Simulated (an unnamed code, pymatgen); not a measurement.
# The cell of PbO₂ by eight functionals, against the measured one

Plattnerite (PbO₂), tetragonal, space group P4₂/mnm (No. 136), with a = 4.958 Å and c = 3.388 Å, as measured (doi:10.1107/S0108768197001468). The cell and the atoms were relaxed at zero pressure with eight functionals in the unnamed code.

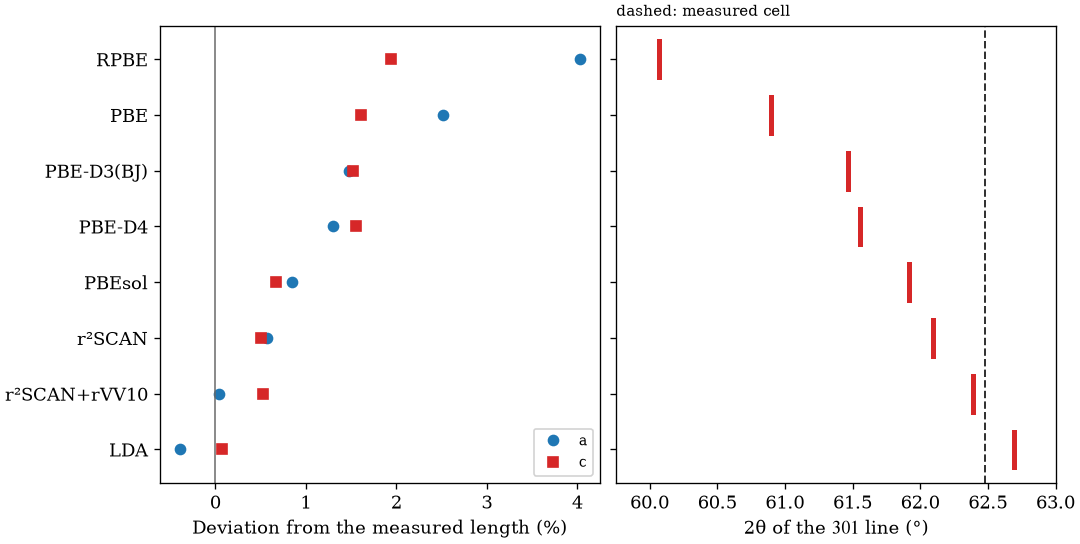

LDA and r²SCAN+rVV10 come closest to the measured volume (−0.7 % and +0.6 %); LDA gives the smallest cell (−0.7 %) and RPBE the largest (+10.3 %). LDA, PBEsol and PBE follow in their usual order: LDA binds most strongly, PBE least. The dispersion correction in PBE-D4 makes the cell's volume 2.4 % smaller than with PBE alone. In a powder pattern that matters: with Cu Kα₁ radiation (1.5406 Å) the (301) line stands at 62.48° for the measured cell and between 60.07° and 62.69° for the computed ones. The computed cells leave out thermal expansion and zero-point motion, which usually make a real cell slightly larger; the temperature of the measurement isn't recorded.

| functional | a (Å) | c (Å) | volume (%) |
| --- | --- | --- | --- |
| measured | 4.958 | 3.388 |  |
| LDA | 4.938 | 3.390 | −0.7 |
| r²SCAN+rVV10 | 4.960 | 3.406 | +0.6 |
| r²SCAN | 4.986 | 3.405 | +1.7 |
| PBEsol | 5.000 | 3.411 | +2.4 |
| PBE-D4 | 5.022 | 3.441 | +4.2 |
| PBE-D3(BJ) | 5.031 | 3.440 | +4.5 |
| PBE | 5.082 | 3.443 | +6.8 |
| RPBE | 5.157 | 3.454 | +10.3 |

Wall times of the underlying runs (PbO2), all on 4 threads of Arm Neoverse V1, shared host:

| program | run | level | atoms | k-mesh | cutoff | wall time |
| --- | --- | --- | --- | --- | --- | --- |
| pymatgen | X-ray powder pattern | – | – | – | – | 2.3 s |
| unnamed code | cell relaxation | PBE | 6 | 6×6×8 | 420 eV | 22 s |
| unnamed code | cell relaxation | LDA | 6 | 6×6×8 | 420 eV | 14 s |
| unnamed code | cell relaxation | PBEsol | 6 | 6×6×8 | 420 eV | 15 s |
| unnamed code | cell relaxation | PBE-D3(BJ) | 6 | 6×6×8 | 420 eV | 16 s |
| unnamed code | cell relaxation | PBE-D4 | 6 | 6×6×8 | 420 eV | 15 s |
| unnamed code | cell relaxation | RPBE | 6 | 6×6×8 | 420 eV | 18 s |
| unnamed code | cell relaxation | r2SCAN | 6 | 6×6×8 | 500 eV | 29 s |
| unnamed code | cell relaxation | r2SCAN+rVV10 | 6 | 6×6×8 | 500 eV | 36 s |
